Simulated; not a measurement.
# Atoms in Pd₃S

Pd₃S in the orthorhombic space group Cmcm; a = 7.323 Å, b = 5.340 Å and c = 6.201 Å. Cell and atoms were relaxed with PBEsol.

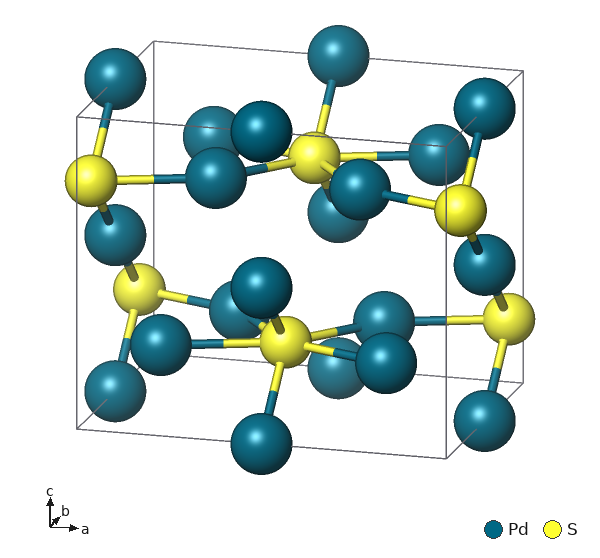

The picture shows more atoms than one cell owns: a corner is shared by eight cells, an edge by four and a face by two. That gives:

| element | place | drawn | share of each | atoms |
| --- | --- | --- | --- | --- |
| Pd | on an edge | 8 | 1/4 | 2 |
| Pd | on a face | 4 | 1/2 | 2 |
| Pd | inside | 8 | 1 | 8 |
| S | on a face | 4 | 1/2 | 2 |
| S | inside | 2 | 1 | 2 |

So the cell holds 12 Pd and 4 S, which is four formula units of Pd₃S.

Its volume is 242.47 Å³ and the atoms in it weigh 1405.28 u, so the density is 1405.28 × 1.6605 / 242.47 = 9.62 g/cm³.

Whether Pd₃S takes this structure at room conditions isn't tested here.

The run (cell relaxation, PBEsol, Pd3S, 8 atoms, k-mesh 9×9×6, cutoff 420 eV) took 4.5 min on 1 thread of Arm Neoverse V2, shared host.
